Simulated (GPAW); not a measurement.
## BiTeI (P3m1): G0W0 with GPAW, start to end

Wanted: ground state, empty states, screening and self-energy for BiTeI (P3m1).

Program: GPAW 26.7.0. Level of theory: LDA and many-body steps on it, plane waves. Results are calculated unless marked as measured.

**The experiments to reproduce.**

- Gap 0.38 eV: experimental band gap quoted from earlier work; bulk crystal (quoted in “Infrared and Raman spectroscopy measurements of a transition in the crystal structure and a closing of the energy gap of BiTeI under pressure”, 2013, arxiv:1305.5485).

### 1. Starting point

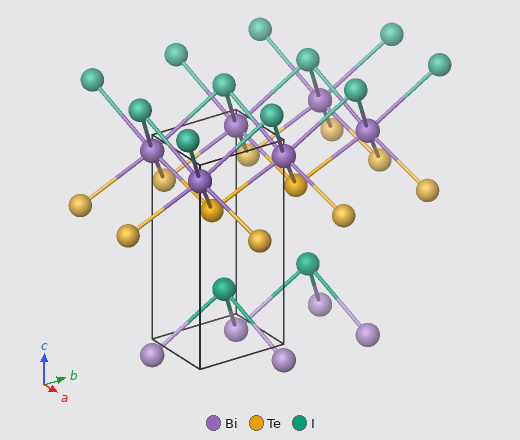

The starting structure, seen slightly off an axis (bismuth purple, tellurium orange, iodine teal). 1×2×1 cells are drawn. Some periodic images of atoms are drawn too.

The lattice is a measured one from papers, the positions are the Materials Project's; both are kept fixed. Spin-orbit coupling is left out unless a step names it.

### 2. Ground state

This step: GPAW 26.7.0; DFT, LDA, plane waves, PAW.

The ground-state density comes first.

run.py reads:

```python
import json
import numpy as np
from gpaw.mpi import world
from ase import Atoms
from gpaw import GPAW, PW, FermiDirac

atoms = Atoms(['Bi', 'Te', 'I'],
    cell=[[4.3391000984, -0.0000000228, 0.0000000000],
      [-2.1695500294, 3.7577709262, 0.0000000000],
      [0.0000000000, 0.0000000000, 6.8540000000]],
    scaled_positions=[[0.0000000000, 0.0000000000, 0.9213350900],
      [0.6666666667, 0.3333333333, 0.6868790400],
      [0.3333333333, 0.6666666667, 0.2110858600]],
    pbc=(True, True, True))
calc = GPAW(mode=PW(450),
    xc='LDA',
    kpts={'size': (6, 6, 4), 'gamma': True},
    occupations=FermiDirac(0.001),
    nbands=-7,
    convergence={'density': 1e-6, 'bands': -3},
    maxiter=100,
    txt='gs.txt')
atoms.calc = calc
res = {'energy': atoms.get_potential_energy()}
kpts = calc.get_ibz_k_points()
res['kpts'] = kpts
res['eigenvalues'] = [calc.get_eigenvalues(kpt=k) for k in range(len(kpts))]
res['n_electrons'] = calc.get_number_of_electrons()
calc.write('gs.gpw')

if world.rank == 0:
    with open('result.json', 'w') as f:
        json.dump(res, f, default=lambda x: x.tolist())
```

On the command line:

```sh
$ mpirun -n 8 gpaw python run.py
```

Numbers of over 12 decimals in the logs are rounded to 6 here.

The log of the run:

```text
__  _  _
 | _ |_)|_||  |
 |__||  | ||/\| - 26.7.0

Input parameters:
  mode=PW(ecut=450.000000),
  convergence={'density': 1e-06, 'bands': -3},
  kpts=MonkhorstPack(size=(6, 6, 4), gamma=True),
  maxiter=100,
  nbands=-7,
  occupations=Occupations(name='fermi-dirac', width=0.001, fixmagmom=False),
  xc=XC(name='LDA')
  [... matrices ...]
Diagonalizing LCAO Hamiltonian
Converting LCAO to pw mode

       Bi
             Te

         I

Atoms  # Å, Bohr magnetons
|   | symbol |        x |        y |        z |    initial magnetic moments |
| 0 |     Bi | 0.000000 | 0.000000 | 6.314831 | ( 0.0000,  0.0000,  0.0000) |
| 1 |     Te | 2.169550 | 1.252590 | 4.707869 | ( 0.0000,  0.0000,  0.0000) |
| 2 |      I | 0.000000 | 2.505181 | 1.446782 | ( 0.0000,  0.0000,  0.0000) |

Unit cell  # Å
| periodic |         x |         y |        z |  lengths |     angles |
|      yes |  4.339100 | -0.000000 | 0.000000 | 4.339100 |  90.000000 |
|      yes | -2.169550 |  3.757771 | 0.000000 | 4.339100 |  90.000000 |
|      yes |  0.000000 |  0.000000 | 6.854000 | 6.854000 | 120.000000 |

Number of symmetries: 6
Symmetry operations  # r_c * U_cc + t_c -> r_c
|   | kind |            matrix            |
| 0 |  σ   |  1, 1, 0,  0,-1, 0,  0, 0, 1 |
| 1 |  E   |  1, 0, 0,  0, 1, 0,  0, 0, 1 |
| 2 |  C3  |  0, 1, 0, -1,-1, 0,  0, 0, 1 |
| 3 |  σ   |  0,-1, 0, -1, 0, 0,  0, 0, 1 |
| 4 |  σ   | -1, 0, 0,  1, 1, 0,  0, 0, 1 |
| 5 |  C3  | -1,-1, 0,  1, 0, 0,  0, 0, 1 |

BZ-sampling:
  Number of BZ points: 144
  Number of IBZ points: 24

  Monkhorst-Pack size: [6, 6, 4]
  Monkhorst-Pack shift: [0.083333, 0.083333, 0.125]

K-points  # in reciprocal-cell coordinates
|     |                                coordinates |     weight |
|   0 | (  0.00000000,   0.00000000,   0.00000000) | 0.00694444 |
|   1 | (  0.00000000,   0.00000000,   0.25000000) | 0.01388889 |
|   2 | (  0.00000000,   0.00000000,   0.50000000) | 0.00694444 |
|   3 | (  0.16666667,   0.00000000,  -0.25000000) | 0.04166667 |
|   4 | (  0.16666667,   0.00000000,   0.00000000) | 0.04166667 |
|   5 | (  0.16666667,   0.00000000,   0.25000000) | 0.04166667 |
|   6 | (  0.16666667,   0.00000000,   0.50000000) | 0.04166667 |
|   7 | (  0.33333333,  -0.16666667,   0.00000000) | 0.04166667 |
|   8 | (  0.33333333,  -0.16666667,   0.25000000) | 0.08333333 |
|   9 | (  0.33333333,  -0.16666667,   0.50000000) | 0.04166667 |
| ... |                                            |            |
|  23 | (  0.50000000,   0.50000000,   0.50000000) | 0.02083333 |

Plane wave coefficients: 2442
Cutoff: 450.000000 eV

Spin-components: 1 (collinear spins)
Bands:           21
Projectors:      16
Spin-degeneracy: 2
Datatype:        complex128

  Storage: CPU
  Wave functions: 19_587_456 bytes (2_448_432 per core)
  Projectors: 26_116_608 bytes (3_264_576 per core)
  [... matrices ...]
Parallelization:
  kpt:    8
  domain: 1
  band:   1

Density:
  Valence electrons: 28.0
  Components: 1
  Grid points: [24 24 35]
  Charge: 0.0  # |e|

Potential:
  Grid points: [24 24 35]

species:
  Bi:
    name:    Bismuth
    Z:       83.0
    valence: 15
    core:    68
    charge:  0.0  # [|e|]
    compensation charges:
      type: gauss
      rc: 0.38  # [Å]
      lmax: 2
    cutoffs:
      filter: 2.23  # [Å]
      core: 2.33  # [Å]
    projectors
    | kind |    occ | energy [eV] | rcut [Å] |
    |   6s |  2.000 |     -14.665 |    1.286 |
    |   6p |  3.000 |      -4.777 |    1.275 |
    |   5d | 10.000 |     -27.225 |    1.349 |
    |    s |        |      12.546 |    1.286 |
    |    p |        |      22.434 |    1.275 |
    |    d |        |      -0.013 |    1.349 |

    Using partial waves for Bi as LCAO basis

  Te:
    name:    Tellurium
    Z:       52.0
    valence: 6
    core:    46
    charge:  0.0  # [|e|]
    compensation charges:
      type: gauss
      rc: 0.36  # [Å]
      lmax: 2
    cutoffs:
      filter: 2.09  # [Å]
      core: 3.17  # [Å]
    projectors
    | kind |    occ | energy [eV] | rcut [Å] |
    |   5s |  2.000 |     -15.337 |    1.180 |
    |   5p |  4.000 |      -6.113 |    1.196 |
    |    s |        |      11.875 |    1.180 |
    |    p |        |      21.098 |    1.196 |
    |    d |        |       0.000 |    1.238 |

    Using partial waves for Te as LCAO basis

  I:
    name:    Iodine
    Z:       53.0
    valence: 7
    core:    46
    charge:  0.0  # [|e|]
    compensation charges:
      type: gauss
      rc: 0.37  # [Å]
      lmax: 2
    cutoffs:
      filter: 2.06  # [Å]
      core: 2.90  # [Å]
    projectors
    | kind |    occ | energy [eV] | rcut [Å] |
    |   5s |  2.000 |     -17.626 |    1.164 |
    |   5p |  5.000 |      -7.241 |    1.164 |
    |    s |        |       9.585 |    1.164 |
    |    p |        |      19.970 |    1.164 |
    |    d |        |       0.000 |    1.164 |

    Using partial waves for I as LCAO basis

Reference energy: -962559.329047  # eV

eigensolver:
  PPCG
  Converge bands: -3
  niter=2

density mixing:
  MSR1-Mixer
  Pratt-step length: 0.05
  Maximum mixing coefficient: 0.75
  Old densities: 10
  SVD Regularization: 0.005
  Good broyden scale: 1.0
  Trust region scale: 1.0
  Backstep threshold: 4.0
  History deletion threshold: 6.0
  Fourier metric: weight=20.0, sigma=0.015

occupation numbers:
  Fermi-Dirac:
    width: 0.0010  # eV

poisson solver:
  ecut: 3600.000000  # eV

xc functional:
  name: None

Initialization done in: 0.707 s

convergence criteria:
- Maximum integral of absolute [dens]ity change: 1e-06 electrons / valence electron
- Maximum [total energy] change in last 3 cyles: 0.0005 eV / valence electron
- Maximum integral of absolute [eigenst]ate change: 4e-08 eV^2 / valence electron
maximum number of iterations: 100

SCF iterations
|iter     |     time |      energy | eigst |  dens |
|iter:   1|  |  -12.380859 | +1.01 |       |
|iter:   2|  |  -12.336934 | -0.65 | -1.35 |
|iter:   3|  |  -12.214485 | -1.99 | -1.40 |
|iter:   4|  |  -12.210990 | -2.93 | -1.85 |
|iter:   5|  |  -12.210086c| -3.45 | -2.22 |
|iter:   6|  |  -12.209305c| -4.17 | -2.48 |
|iter:   7|  |  -12.209334c| -5.39 | -3.27 |
|iter:   8|  |  -12.209354c| -5.82 | -3.69 |
|iter:   9|  |  -12.209355c| -6.82 | -4.42 |
|iter:  10|  |  -12.209355c| -7.78c| -4.88 |
|iter:  11|  |  -12.209355c| -8.21c| -5.38 |
|iter:  12|  |  -12.209355c| -8.61c| -5.99 |
|iter:  13|  |  -12.209355c| -9.28c| -6.65c|

Converged in 13 steps
SCF loop duration: 3.238 s (0.249 s/step)
Energy contributions relative to reference atoms: (reference = -962559.329047)
  [... matrices ...]
Energy contributions:
  Kinetic:          34.256355
  Coulomb:         -32.640992
  Zero:             -1.279145
  External:          0.000000
  Xc:              -12.545573
  Entropy:          -0.000000
  Spinorbit:         0.000000
  ----------------------------
  Free energy:     -12.209355
  Extrapolated:    -12.209355

dipole moment: (-8.537097, -14.724058, 12.101939)  # |e|*Ang

Fermi level: 4.768
Eigenvalues  # (at kpt = [0.000, 0.000, 0.000])
| band index |      eig [eV] | occ [0-2] |
|          0 |       -18.761 |     2.000 |
|        ... |               |           |
|          6 |        -7.596 |     2.000 |
|          7 |        -4.307 |     2.000 |
|          8 |         2.048 |     2.000 |
|          9 |         2.487 |     2.000 |
|         10 |         2.487 |     2.000 |
|         11 |         3.075 |     2.000 |
|         12 |         3.075 |     2.000 |
|         13 |         3.366 |     2.000 |
|         14 |         5.331 |     0.000 |
|         15 |         6.124 |     0.000 |
|         16 |         6.124 |     0.000 |
|         17 |         9.896 |     0.000 |
|         18 |        10.367 |     0.000 |
|         19 |        11.226 |     0.000 |
|         20 |        11.226 |     0.000 |

Gap: 1.111 eV
Transition (v -> c):
  (s=0, k=5, n=13, [0.17, 0.00, 0.25]) -> (s=0, k=2, n=14, [0.00, 0.00, 0.50])
Direct/indirect transitions are different
Direct gap: 1.197 eV
Transition at: (s=0, k=2, n=13, [0.00, 0.00, 0.50])
# Writing to gs.gpw (mode='')
  [... matrices ...]
```

Run time: 5.5 s. Hardware: 8 MPI ranks of Arm Neoverse V2, shared host; peak memory 1.4 GiB.

Numbers from this step:

```
total energy               : -12.21 eV
gap                        : 1.111 eV
k of the valence top       : 0.1667, 0, 0.25
k of the conduction bottom : 0, 0, 0.5
least direct gap           : 1.197 eV
```

The gap is indirect, with the least direct gap 0.09 eV higher.

### 3. Bands along the symmetry lines

Levels along a band path, at the cheap level, show where the edges lie and whether the meshes to come will hold them.

run.py reads:

```python
import json
import numpy as np
from gpaw.mpi import world
from gpaw import GPAW

path = [[0.000000, 0.000000, 0.000000],
    [0.062500, 0.000000, 0.000000],
    [0.125000, 0.000000, 0.000000],
    [0.187500, 0.000000, 0.000000],
    [0.250000, 0.000000, 0.000000],
    [0.312500, 0.000000, 0.000000],
    [0.375000, 0.000000, 0.000000],
    [0.437500, 0.000000, 0.000000],
    [0.500000, 0.000000, 0.000000],
    [0.479167, 0.041667, 0.000000],
    [0.458333, 0.083333, 0.000000],
    [0.437500, 0.125000, 0.000000],
    [0.416667, 0.166667, 0.000000],
    [0.395833, 0.208333, 0.000000],
    [0.375000, 0.250000, 0.000000],
    [0.354167, 0.291667, 0.000000],
    [0.333333, 0.333333, 0.000000],
    [0.291667, 0.291667, 0.000000],
    [0.250000, 0.250000, 0.000000],
    [0.208333, 0.208333, 0.000000],
    [0.166667, 0.166667, 0.000000],
    [0.125000, 0.125000, 0.000000],
    [0.083333, 0.083333, 0.000000],
    [0.041667, 0.041667, 0.000000],
    [0.000000, 0.000000, 0.000000],
    [0.000000, 0.000000, 0.062500],
    [0.000000, 0.000000, 0.125000],
    [0.000000, 0.000000, 0.187500],
    [0.000000, 0.000000, 0.250000],
    [0.000000, 0.000000, 0.312500],
    [0.000000, 0.000000, 0.375000],
    [0.000000, 0.000000, 0.437500],
    [0.000000, 0.000000, 0.500000],
    [0.062500, 0.000000, 0.500000],
    [0.125000, 0.000000, 0.500000],
    [0.187500, 0.000000, 0.500000],
    [0.250000, 0.000000, 0.500000],
    [0.312500, 0.000000, 0.500000],
    [0.375000, 0.000000, 0.500000],
    [0.437500, 0.000000, 0.500000],
    [0.500000, 0.000000, 0.500000],
    [0.479167, 0.041667, 0.500000],
    [0.458333, 0.083333, 0.500000],
    [0.437500, 0.125000, 0.500000],
    [0.416667, 0.166667, 0.500000],
    [0.395833, 0.208333, 0.500000],
    [0.375000, 0.250000, 0.500000],
    [0.354167, 0.291667, 0.500000],
    [0.333333, 0.333333, 0.500000],
    [0.291667, 0.291667, 0.500000],
    [0.250000, 0.250000, 0.500000],
    [0.208333, 0.208333, 0.500000],
    [0.166667, 0.166667, 0.500000],
    [0.125000, 0.125000, 0.500000],
    [0.083333, 0.083333, 0.500000],
    [0.041667, 0.041667, 0.500000],
    [0.000000, 0.000000, 0.500000],
    [0.500000, 0.000000, 0.500000],
    [0.500000, 0.000000, 0.437500],
    [0.500000, 0.000000, 0.375000],
    [0.500000, 0.000000, 0.312500],
    [0.500000, 0.000000, 0.250000],
    [0.500000, 0.000000, 0.187500],
    [0.500000, 0.000000, 0.125000],
    [0.500000, 0.000000, 0.062500],
    [0.500000, 0.000000, 0.000000],
    [0.333333, 0.333333, 0.500000],
    [0.333333, 0.333333, 0.437500],
    [0.333333, 0.333333, 0.375000],
    [0.333333, 0.333333, 0.312500],
    [0.333333, 0.333333, 0.250000],
    [0.333333, 0.333333, 0.187500],
    [0.333333, 0.333333, 0.125000],
    [0.333333, 0.333333, 0.062500],
    [0.333333, 0.333333, 0.000000]]
calc = GPAW('gs.gpw').fixed_density(kpts=path,
    symmetry='off',
    nbands=24,
    convergence={'bands': 20},
    txt='bands.txt')
res = {}
kpts = calc.get_ibz_k_points()
res['kpts'] = kpts
res['eigenvalues'] = [calc.get_eigenvalues(kpt=k) for k in range(len(kpts))]
res['n_electrons'] = calc.get_number_of_electrons()

if world.rank == 0:
    with open('result.json', 'w') as f:
        json.dump(res, f, default=lambda x: x.tolist())
```

On the command line:

```sh
$ mpirun -n 8 gpaw python run.py
```

The log of the run:

```text
Diagonalizing LCAO Hamiltonian
Converting LCAO to pw mode
convergence criteria:
- Maximum integral of absolute [eigenst]ate change: 4e-08 eV^2 / valence electron
maximum number of iterations: 100

SCF iterations
|iter     |     time |      energy | eigst |  dens |
|iter:   1|  |             | +1.63 |       |
|iter:   2|  |             | -0.10 |       |
|iter:   3|  |             | -1.76 |       |
[...]
|iter:   7|  |             | -6.53 |       |
|iter:   8|  |             | -7.38 |       |
|iter:   9|  |             | -8.09c|       |
SCF steps: 9
  __  _  _
 | _ |_)|_||  |
 |__||  | ||/\| - 26.7.0

Input parameters:
  mode=PW(ecut=450.000000),
  convergence={'bands': 20},
  gpts=array([24, 24, 35]),
  kpts=KPoints(kpts=array([[0.      , 0.      , 0.      ],
         [0.0625  , 0.      , 0.      ],
         [0.125   , 0.      , 0.      ],
         [0.1875  , 0.      , 0.      ],
[...]
[0.479167, 0.041667, 0.      ],
         [0.458333, 0.083333, 0.      ],
[...]
[0.416667, 0.166667, 0.      ],
[...]
[0.5     , 0.      , 0.0625  ],
         [0.5     , 0.      , 0.      ],
[...]
[0.333333, 0.333333, 0.125   ],
         [0.333333, 0.333333, 0.0625  ],
         [0.333333, 0.333333, 0.      ]])),
  maxiter=100,
  nbands=24,
  occupations=Occupations(name='fermi-dirac', width=0.001, fixmagmom=False),
  parallel={},
  symmetry=Symmetry(point_group=False, time_reversal=False),
  xc=XC(name='LDA')
  [... matrices ...]
timing:  # [seconds]
  Total: 0.025  # ━━━━━━━━━━━━━━━━━━━━━━━━━━━━━━━━━━━━━━━━━━━━━━━━━━━━━━━━━━━
```

Elapsed: 9.1 s, on 8 MPI ranks; peak memory 1.5 GiB.

Numbers from this step:

```yaml
gap: 1.081 eV
k_of_the_valence_top: 0.0417, 0.0417, 0.5
k_of_the_conduction_bottom: 0, 0, 0.5
least_direct_gap: 1.197 eV
```

The gap is 1.081 eV, −0.030 eV from the run before at this level.

Electronic bands along the path, in eV, zero at the top of the highest filled band:

| point | band 11 | band 12 | band 13 | band 14 | band 15 | band 16 | band 17 | band 18 |
| --- | --- | --- | --- | --- | --- | --- | --- | --- |
| Γ | -1.48 | -0.89 | -0.89 | -0.60 | 1.36 | 2.15 | 2.15 | 5.93 |
| M | -2.91 | -2.10 | -0.89 | -0.53 | 1.69 | 2.87 | 4.23 | 4.40 |
| K | -3.24 | -2.07 | -1.86 | -1.11 | 3.70 | 4.00 | 4.04 | 5.85 |
| Γ | -1.48 | -0.89 | -0.89 | -0.60 | 1.36 | 2.15 | 2.15 | 5.93 |
| A | -1.55 | -0.73 | -0.73 | -0.12 | 1.08 | 1.91 | 1.91 | 5.72 |
| L | -2.58 | -1.63 | -1.28 | -1.00 | 2.48 | 2.64 | 3.49 | 4.88 |
| H | -3.70 | -1.03 | -0.75 | -0.32 | 2.32 | 2.76 | 3.23 | 6.54 |
| A | -1.55 | -0.73 | -0.73 | -0.12 | 1.08 | 1.91 | 1.91 | 5.72 |
| jump to L | -2.58 | -1.63 | -1.28 | -1.00 | 2.48 | 2.64 | 3.49 | 4.88 |
| M | -2.91 | -2.10 | -0.89 | -0.53 | 1.69 | 2.87 | 4.23 | 4.40 |
| jump to H | -3.70 | -1.03 | -0.75 | -0.32 | 2.32 | 2.76 | 3.23 | 6.54 |
| K | -3.24 | -2.07 | -1.86 | -1.11 | 3.70 | 4.00 | 4.04 | 5.85 |

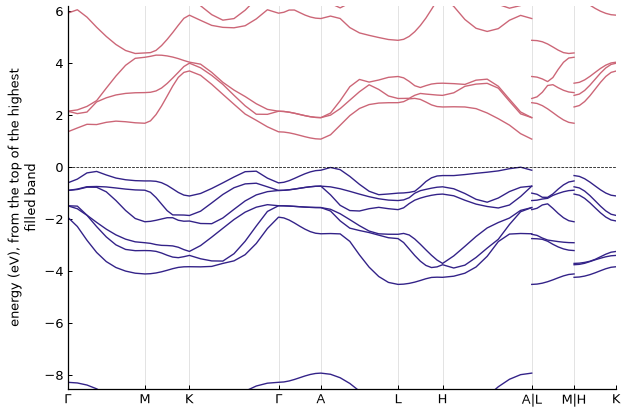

Electronic bands along the path; lines of filled and empty bands in two colours.

### 4. Empty states on the mesh, 3×3×4 mesh, 727 bands

The sums over transitions need many empty states on a uniform mesh; this step solves for them.

run.py reads:

```python
import json
import numpy as np
from gpaw.mpi import world
from gpaw import GPAW

calc = GPAW('gs.gpw').fixed_density(kpts={'size': (3, 3, 4), 'gamma': True},
    parallel={'domain': 1, 'band': 1},
    txt='nscf.txt')
calc.diagonalize_full_hamiltonian(nbands=727)
calc.write('full.gpw', mode='all')
res = {}
kpts = calc.get_ibz_k_points()
res['kpts'] = kpts
res['eigenvalues'] = [calc.get_eigenvalues(kpt=k) for k in range(len(kpts))]
res['n_electrons'] = calc.get_number_of_electrons()

if world.rank == 0:
    with open('result.json', 'w') as f:
        json.dump(res, f, default=lambda x: x.tolist())
```

On the command line:

```sh
$ mpirun -n 8 gpaw python run.py
```

The log of the run:

```text
Diagonalizing LCAO Hamiltonian
Converting LCAO to pw mode
convergence criteria:
- Maximum integral of absolute [eigenst]ate change: 4e-08 eV^2 / valence electron
maximum number of iterations: 100

SCF iterations
|iter     |     time |      energy | eigst |  dens |
|iter:   1|  |             | +1.02 |       |
|iter:   2|  |             | -0.67 |       |
|iter:   3|  |             | -2.27 |       |
[...]
|iter:   7|  |             | -5.76 |       |
|iter:   8|  |             | -6.62 |       |
|iter:   9|  |             | -7.64c|       |
SCF steps: 9
  __  _  _
 | _ |_)|_||  |
 |__||  | ||/\| - 26.7.0

Input parameters:
  mode=PW(ecut=450.000000),
  convergence={'density': 1e-06, 'bands': -3},
  gpts=array([24, 24, 35]),
  kpts=MonkhorstPack(size=(3, 3, 4), gamma=True),
  maxiter=100,
  nbands=21,
  occupations=Occupations(name='fermi-dirac', width=0.001, fixmagmom=False),
  parallel={'domain': 1, 'band': 1},
  xc=XC(name='LDA')
Matrix size: 2429x2429
# Writing to full.gpw (mode='all')
  [... matrices ...]

timing:  # [seconds]
  Total: 27.823  # ━━━━━━━━━━━━━━━━━━━━━━━━━━━━━━━━━━━━━━━━━━━━━━━━━━━━━━━━━━
```

Elapsed: 31 s, on 8 MPI ranks; peak memory 4.5 GiB; 4.2 min of CPU time.

This step gave:

```
gap                                                           : 1.197 eV
k of the valence top                                          : 0, 0, 0.5
k of the conduction bottom                                    : 0, 0, 0.5
least direct gap                                              : 1.197 eV
k points computed                                             : 10
lowest point of the top converged band, above the valence top : 187.9096 eV
```

On this mesh the gap is 1.197 eV. The earlier step found 1.111 eV, so this mesh misses an edge.

(Continued in part 2 of 2.)

[Paths, hosts, dates, memory and timing lines, banners, echoed tables and standing remarks are left out of the program output.]

[Logs are printed without paths, hosts, clocks, repeated set-up lines and the standing remarks that a program may print on its own settings, such as how far it seeks lower states.]

[Runs of the session that timed out or met a known fault of the program may be left out.]

[Hosts, paths, dates, database ids (printed as entryN), source tags and the programs' standing remarks are cut or masked in the printed files.]
